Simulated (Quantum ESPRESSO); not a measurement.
# Infrared lines of NaCl

NaCl, cubic, space group Pm3̄m (No. 221); a = 3.369 Å. The modes were computed with LDA in Quantum ESPRESSO, at the computed lattice constants. Each line is drawn with a width of 4 cm⁻¹, chosen for the plot; the lines are those of transverse modes, and the longitudinal ones of polar modes lie higher.

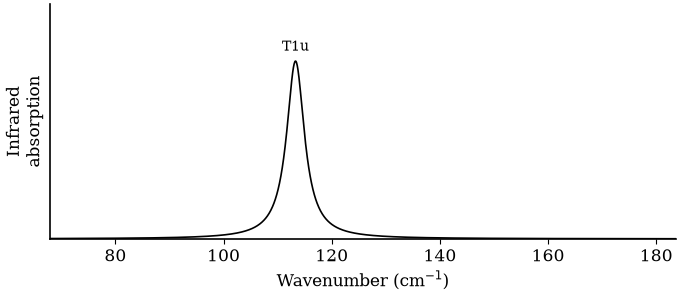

With two atoms in the primitive cell there are 3 optical modes. The two transverse ones lie at 113.3 cm⁻¹; the longitudinal one is lifted by its electric field.

NaCl normally takes another structure (Fm3̄m).

Measured cost of this study's runs, whether or not they are used above (LDA, NaCl, 2 atoms, k-mesh 8×8×8, cutoff 88 Ry), on shared hosts:

| program | run | hardware | wall time |
| --- | --- | --- | --- |
| Quantum ESPRESSO's pw.x | SCF | 2 MPI ranks of Arm Neoverse V1 | 9.4 s |
| Quantum ESPRESSO's ph.x | phonons by linear response | 2 MPI ranks of Arm Neoverse V1 | 2.8 min |
| Quantum ESPRESSO's dynmat.x | zone-centre modes, IR and Raman | 1 thread of Arm Neoverse V1 | 0.46 s |

Each time is that of one step. Some steps read the files of earlier runs, which need not all be listed here.

[This study's Quantum ESPRESSO runs used version 7.5.]
